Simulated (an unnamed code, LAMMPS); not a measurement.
# Settings and their price: glassy 30Al2O3-70P2O5 (mol %) (128 atoms)

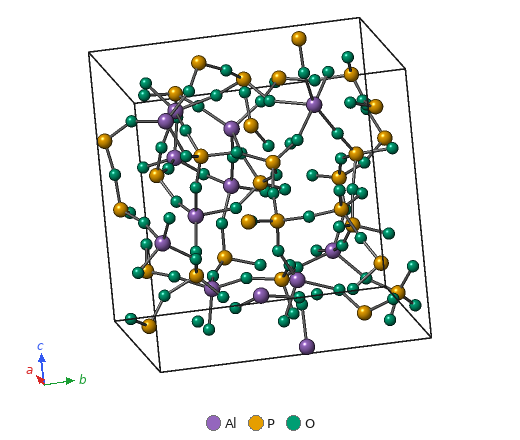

The cell (aluminium purple, phosphorus orange, oxygen teal). Bonds to atoms that aren't drawn are left out. Some periodic images of atoms are drawn too.

Density of this cell: 2.56 g/cm³. The cell holds 128 atoms: 12 Al, 28 P and 88 O. Its edges and angles: a = 11.908 Å, b = 11.908 Å, c = 11.908 Å, α = 90.0°, β = 90.0°, γ = 90.0°. 128 atoms (12 Al, 28 P, 88 O) placed at random at 2.49 g/cm³, melted at 4000 K for 10 ps at fixed volume with the Morse and Coulomb pair potential with partial charges (Pedone, Malavasi, Menziani, Cormack and Segre, J. Phys. Chem. B 110, 11780 (2006)). Quenched from 4000 K to 300 K at 100 K/ps and fixed volume, held 10 ps at zero pressure.

Geometry: as built.

Reference run: Kohn-Sham DFT, PBE, PAW (set soft_2), plane waves (unnamed code), cutoff 420 eV, Γ point, fixed occupations.

* r.m.s. force component: 1.548 eV/Å
* pressure: 3.409 GPa
* gap (highest filled to lowest empty level): 0.6183 eV
* SCF cycles: 11
* time: 78 s on 4 threads of AMD EPYC 7R43, shared host

**Question.** The same geometry is run again with each of these changes. How far do the results move, and how long does each run take?
- cutoff 350 eV
- k-mesh 2×2×2
- r2SCAN+rVV10 (500 eV)
- functional LDA
- cutoff 500 eV
- charge +1 (smearing 0.025 eV, spin polarised)

Differences are against the plane-wave reference (Kohn-Sham DFT, PBE, PAW (set soft_2), plane waves), whose r.m.s. force component is 1.55 eV/Å. Energies are set beside the reference only for runs with its functional, potentials and electron count. The program adds a Pulay correction for the finite basis to its stress, so pressure follows the cutoff otherwise than in a code without one. Times are for 4 threads of AMD EPYC 7R43, shared host. The reference's time includes ELF and grids, which some other runs skip.

| run | Δ force, r.m.s. (meV/Å) | share of r.m.s. force (%) | Δ energy (meV/atom) | Δ pressure (GPa) | Δ gap (eV) | cycles | time | host memory (GiB) |
| --- | --- | --- | --- | --- | --- | --- | --- | --- |
| reference | - | - | - | - | - | 11 | 78 s | 2.4 |
| cutoff 350 eV | 7.38 | 0.477 | 59.0 | -0.103 | -0.0046 | 11 | 54 s | 2.0 |
| k-mesh 2×2×2 | 3.04 | 0.196 | -0.345 | 0.0113 | 0.0026 | 11 | 9.8 min | 6.3 |
| r2SCAN+rVV10 (500 eV) | 203 | 13.1 | - | -6.22 | 0.589 | 10 | 5.3 min | 6.1 |
| functional LDA | 215 | 13.9 | - | -7.45 | 0.0033 | 11 | 63 s | 2.3 |
| cutoff 500 eV | 1.07 | 0.0689 | -3.64 | 0.0229 | 0.001 | 11 | 82 s | 3.0 |
| charge +1 (smearing 0.025 eV, spin polarised) | 237 | 15.3 | - | - | - | 38 | 2.9 min | 4.0 |

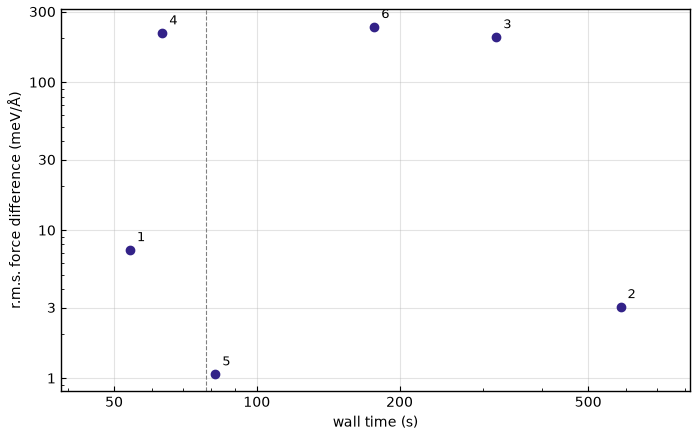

Force difference from the reference against wall time; the dashed line marks the reference's time. Points: 1 cutoff 350 eV; 2 k-mesh 2×2×2; 3 r2SCAN+rVV10 (500 eV); 4 functional LDA; 5 cutoff 500 eV; 6 charge +1 (smearing 0.025 eV, spin polarised).

Among the changes of functional, dispersion, potentials or spin set against this reference, functional LDA moves the forces most, by 215 meV/Å r.m.s. (14 %). Among numerical settings the force difference runs from 1.1 meV/Å (cutoff 500 eV) to 7.4 meV/Å (cutoff 350 eV). 

[Hosts, paths, dates, database ids (printed as entryN), source tags and the programs' standing remarks are cut or masked in the printed files.]
